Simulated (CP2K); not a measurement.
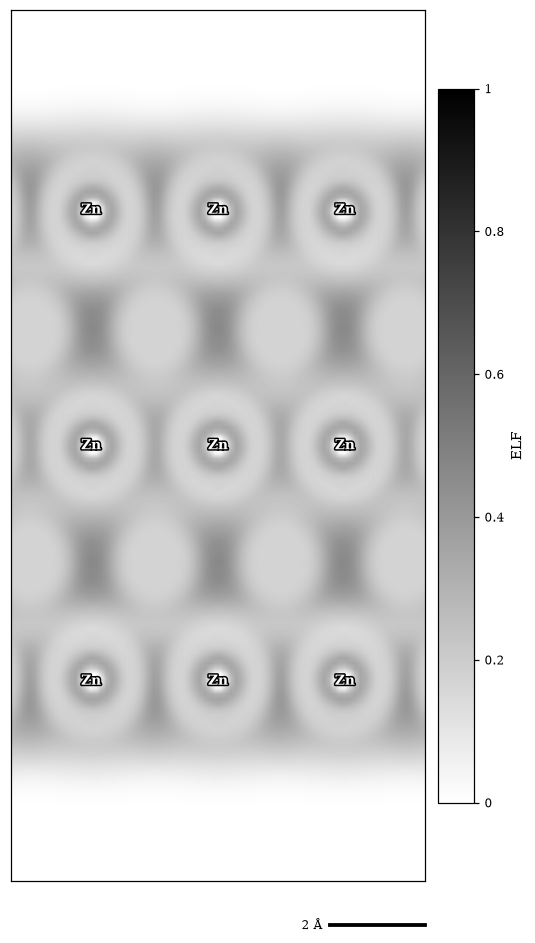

Zn (slab). Electron localisation function on the (11̄0) plane of the calculation cell, a cut from vacuum to vacuum.

Method: Kohn-Sham DFT of a periodic cell, PBE, GTH-PBE with UZH-TZV2P basis (CP2K 2026.2).

In a pseudopotential calculation such maps are meaningful between the atoms, not at the nuclei.

Q: Read the bonding off the picture.

A:
- The plane passes through Zn nuclei.
- Atoms just off the plane (Zn, 0.8 Å away) can leave unmarked features too.
- Zn–Zn (2.66 Å): the ELF is about 0.40 at the midpoint.

Timing: the CP2K run behind this took 2.2 min of wall time on 4 MPI ranks of Arm Neoverse V1. The host was shared with other jobs, which can slow a run.
